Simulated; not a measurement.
# Run report: SiH4, geometry relaxation

- system: SiH4
- method: RKS PBE0-D4/def2-TZVP

Figures and captions count atoms from 1; the log counts them from 0 in places.

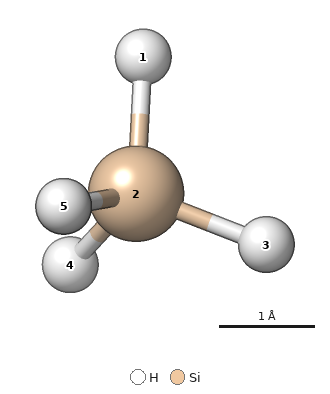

**Figure 1.** The starting structure (ball-and-stick view, seen at a tilt; atoms are numbered from 1 in the order of the input). Bond lengths as drawn: H–Si 1.48 to 1.49 Å.

The input
```yaml
crystal:
  periodic: [false, false, false]
  atoms:
    - {symbol: H, position_ang: [2.189946, 0.036814, -1.032201]}
    - {symbol: Si, position_ang: [2.948300, -1.230373, -0.857274]}
    - {symbol: H, position_ang: [2.046167, -2.382706, -1.102255]}
    - {symbol: H, position_ang: [3.484404, -1.295757, 0.524694]}
    - {symbol: H, position_ang: [4.069982, -1.258434, -1.829827]}
basis:
  gaussian: {orbitals: def2-TZVP}
hamiltonian: {xc: pbe0, dispersion: d4}
relax: {f_tol: 0.005, max_steps: 200}
```

Launch command:
```bash
dft run in.yaml --threads 8 --pin off --events-out ev --progress --plain --max-ram 19148MiB
```

What the program printed
```
Functional definition: PBE0
  name "PBE0"
  cite "Adamo & Barone, J. Chem. Phys. 110, 6158 (1999) doi:10.1063/1.478522"
  cite "Perdew, Burke & Ernzerhof, Phys. Rev. Lett. 77, 3865 (1996) doi:10.1103/PhysRevLett.77.3865"
  parent pbe
  parameter a = 0.25
  parameter kappa = 0.804
  parameter beta = 0.06672455060314922
  exchange = (1 - a)*pbe_x(kappa = kappa, mu = beta*pi^2/3) + a*exact_x
  correlation = pbe_c(beta = beta)
444 factors; their error is unknown
mean field evaluation 1: about -7938.7877 eV, gradient 8.5e0 eV
mean field evaluation 2: about -7939.0064 eV, gradient 3.9e0 eV
mean field evaluation 4: about -7939.0509 eV, gradient 8.0e-2 eV
mean field evaluation 8: about -7939.0851 eV, gradient 4.5e-4 eV
mean field -7939.08511076 eV, -291.7559965154 hartree, gradient 1.7e-5 eV, S^2 0.000000; 0 other end points of the search recorded, 0 dependent functions left out
the calculation of the forces begins
reference -7939.08513706 eV, -291.7559974819 hartree; 9, 9 occupied and 52, 52 virtual orbitals, 444 factors
relax step   1: F+E_penalty+E_count = -7939.11969248 eV  Δ(F+E_penalty+E_count) = +0.000e0 eV  max|allowed force component| = 9.252e-2 eV/Å  Δτ_max = 0.0000 Å  (18 SCF iters, accepted)
these checks for a lower state are left out or cut short: starts, cluster_reference, orbital_swaps, neighbouring_geometries, increment
444 factors; their error is unknown
mean field evaluation 16: about -7939.0854 eV, gradient 2.8e-5 eV
mean field -7939.08538208 eV, -291.7560064861 hartree, gradient 2.8e-5 eV, S^2 0.000000; 0 other end points of the search recorded, 0 dependent functions left out
the calculation of the forces begins
reference -7939.08540838 eV, -291.7560074526 hartree; 9, 9 occupied and 52, 52 virtual orbitals, 444 factors
relax step   2: F+E_penalty+E_count = -7939.11996359 eV  Δ(F+E_penalty+E_count) = -2.711e-4 eV  max|allowed force component| = 1.227e-2 eV/Å  Δτ_max = 0.0055 Å  (20 SCF iters, accepted)
these checks for a lower state are left out or cut short: starts, cluster_reference, orbital_swaps, neighbouring_geometries, increment
444 factors; their error is unknown
mean field -7939.08539501 eV, -291.7560069612 hartree, gradient 4.6e-5 eV, S^2 0.000000; 0 other end points of the search recorded, 0 dependent functions left out
the calculation of the forces begins
reference -7939.08542131 eV, -291.7560079277 hartree; 9, 9 occupied and 52, 52 virtual orbitals, 444 factors
relax step   3: F+E_penalty+E_count = -7939.11997581 eV  Δ(F+E_penalty+E_count) = -1.222e-5 eV  max|allowed force component| = 7.187e-3 eV/Å  Δτ_max = 0.0018 Å  (15 SCF iters, accepted)
these checks for a lower state are left out or cut short: starts, cluster_reference, orbital_swaps, neighbouring_geometries, increment
444 factors; their error is unknown
mean field -7939.08540057 eV, -291.7560071657 hartree, gradient 2.0e-5 eV, S^2 0.000000; 0 other end points of the search recorded, 0 dependent functions left out
the calculation of the forces begins
reference -7939.08542687 eV, -291.7560081322 hartree; 9, 9 occupied and 52, 52 virtual orbitals, 444 factors
relax step   4: F+E_penalty+E_count = -7939.11998199 eV  Δ(F+E_penalty+E_count) = -6.180e-6 eV  max|allowed force component| = 1.498e-4 eV/Å  Δτ_max = 0.0004 Å  (14 SCF iters, accepted)
444 factors; their error is unknown
mean field evaluation 32: about -7939.0854 eV, gradient 1.3e-2 eV
```

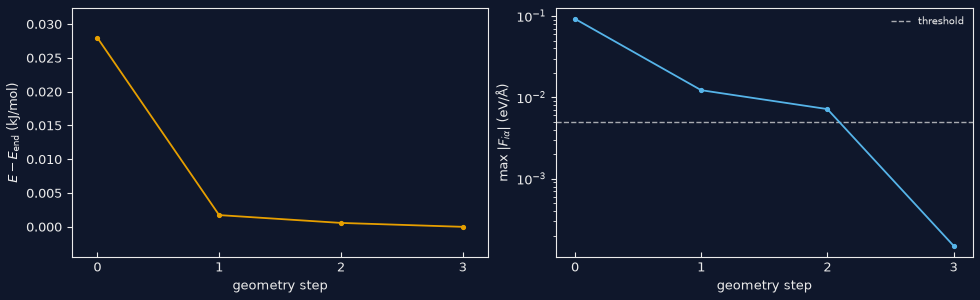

**Figure 2.** Progress of the relaxation, step by step (the first geometry is step 0 here and step 1 in the log). After 3 geometry steps the energy has fallen by 0.03 kJ/mol. Largest force component: 0.093 eV/Å at the start, 0.00015 eV/Å at the end. Si2 moves most after the best rigid fit: 0.005 Å. Largest moves by element: Si 0.005 Å, H 0.004 Å. (Atoms are counted from 1 in the order of the input.)

```
mean field -7939.08540057 eV, -291.7560071657 hartree, gradient 2.0e-5 eV, S^2 0.000000; 1 other end points of the search recorded, 0 dependent functions left out
the calculation of the forces begins
reference -7939.08542687 eV, -291.7560081322 hartree; 9, 9 occupied and 52, 52 virtual orbitals, 444 factors
Total energy: -7939.12000829 eV, -291.7572789757 hartree
Atom 0 at     2.186971     0.037380    -1.030483 Å, force     0.000033     0.000008    -0.000023 eV/Å
Atom 1 at     2.947764    -1.226093    -0.859373 Å, force    -0.000081     0.000132    -0.000040 eV/Å
Atom 2 at     2.048102    -2.382152    -1.101354 Å, force    -0.000082    -0.000139    -0.000017 eV/Å
Atom 3 at     3.484261    -1.297374     0.523199 Å, force     0.000062    -0.000022     0.000150 eV/Å
Atom 4 at     4.071701    -1.262217    -1.828851 Å, force     0.000068     0.000021    -0.000070 eV/Å
Dipole moment:     0.000004    -0.000002    -0.000001 e Å
```

Trajectory as extended XYZ (Å, eV, eV/Å), 4 frames, from step=1 to step=4
```
5
Properties=species:S:1:pos:R:3:forces:R:3 step=1 energy=-7939.11969
H     2.1899    0.0368   -1.0322    0.0083  -0.0366   0.0146
Si    2.9483   -1.2304   -0.8573   -0.0198   0.0925  -0.0421
H     2.0462   -2.3827   -1.1023   -0.0002  -0.0178   0.0056
H     3.4844   -1.2958    0.5247    0.0059  -0.0157   0.0128
H     4.0700   -1.2584   -1.8298    0.0058  -0.0225   0.0091
5
Properties=species:S:1:pos:R:3:forces:R:3 step=2 energy=-7939.11996
H     2.1858    0.0382   -1.0301    0.0104  -0.0123  -0.0004
Si    2.9478   -1.2256   -0.8596   -0.0039   0.0087  -0.0032
H     2.0488   -2.3819   -1.1010   -0.0058  -0.0040  -0.0028
H     3.4841   -1.2979    0.5226    0.0025   0.0027   0.0066
H     4.0722   -1.2633   -1.8286   -0.0031   0.0048  -0.0002
5
Properties=species:S:1:pos:R:3:forces:R:3 step=3 energy=-7939.11998
H     2.1872    0.0371   -1.0304   -0.0037   0.0062  -0.0009
Si    2.9478   -1.2261   -0.8594    0.0000   0.0001   0.0000
H     2.0484   -2.3818   -1.1013   -0.0047  -0.0060  -0.0013
H     3.4841   -1.2974    0.5228    0.0028  -0.0003   0.0072
H     4.0714   -1.2622   -1.8286    0.0057  -0.0001  -0.0050
5
Properties=species:S:1:pos:R:3:forces:R:3 step=4 energy=-7939.11998
H     2.1870    0.0374   -1.0305    0.0000   0.0000   0.0000
Si    2.9478   -1.2261   -0.8594   -0.0001   0.0001   0.0000
H     2.0481   -2.3822   -1.1014   -0.0001  -0.0001   0.0000
H     3.4843   -1.2974    0.5232    0.0001   0.0000   0.0001
H     4.0717   -1.2622   -1.8289    0.0001   0.0000  -0.0001
```

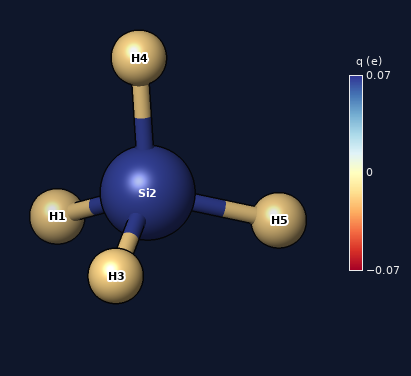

**Figure 3.** Mulliken charges, as the colour of each atom (ball-and-stick view, seen at a tilt; atoms are numbered from 1 in the order of the input; Mulliken charges depend strongly on the basis). By element: H −0.02 and Si +0.07 e.

Summary

| quantity | value |
| --- | --- |
| outcome | converged |
| total energy | −7939.1200 eV |
| mean-field energy | −7939.0854 eV |
| dispersion energy | −0.0346 eV |
| SCF solution under orbital rotations | stable |
| largest force (length of the vector) at the end | under 0.001 eV/Å |
| dipole moment | 0.00 D |
| hardware | 8 threads of Intel Xeon, 31 GiB of memory available, shared host |
| wall time | 0.55 s (CPU time 2.2 s) |
| peak memory | 0.62 GiB |
